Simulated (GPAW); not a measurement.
System: SiC, space group P6_3mc (No. 186).

The given structure:
```
CELL_PARAMETERS angstrom
3.07569 0.00000 0.00000
-1.53785 2.66363 0.00000
0.00000 0.00000 10.07065
ATOMIC_POSITIONS crystal
Si 0.00000 0.00000 0.18789
Si 0.00000 0.00000 0.68789
Si 0.33333 0.66667 0.43784
Si 0.66667 0.33333 0.93784
C 0.00000 0.00000 0.00046
C 0.00000 0.00000 0.50046
C 0.33333 0.66667 0.24980
C 0.66667 0.33333 0.74980
```

Computed with GPAW 26.7.0: PAW DFT in plane waves, on a grid or in atomic orbitals, no spin polarisation; energies at scaled volumes of the given cell, shape and fractions fixed, counted from the fit's minimum, third-order Birch-Murnaghan fit. Level: vdW-DF2.

- k mesh: 6×6×2
- occupations: Fermi–Dirac
- smearing width: 0.05 eV
- potentials: GPAW PAW data sets (gpaw data 1.2.1)
- wave cutoff: 800 eV
- program settings: basis pw

What does the calculation give for the energy against volume? The volume takes the values 9.69, 9.90, 10.11, 10.31, 10.52, 10.73, 10.93 Å³/atom.

A third-order Birch–Murnaghan fit gives V0 = 10.91 Å³/atom, B0 = 194 GPa and B′ = 3.8. The energy falls from 98.77 meV/atom at volume 9.69 Å³/atom to 0.02 meV/atom at 10.93 Å³/atom.

| volume (Å³/atom) | energy (meV/atom) |
| --- | --- |
| 9.69 | 98.77 |
| 9.90 | 65.83 |
| 10.11 | 40.33 |
| 10.31 | 21.52 |
| 10.52 | 8.93 |
| 10.73 | 1.94 |
| 10.93 | 0.02 |

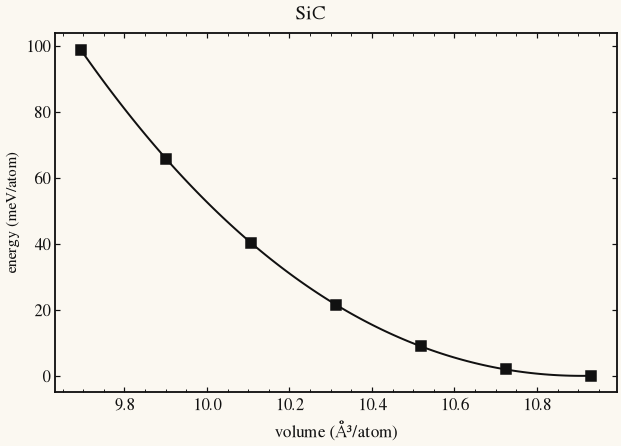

Keep in mind: coarse k mesh; the fit and the printed pressures don't fully agree, or the minimum lies near the end of the range; shape and atomic fractions are frozen while scaling, which makes layered, chain and framework solids too stiff.

Time and hardware: the vdW-DF2 equation of state behind this (8 atoms in its input) took 5.4 min of wall time on one thread of Arm Neoverse V1. The host was shared, so the time is rough.
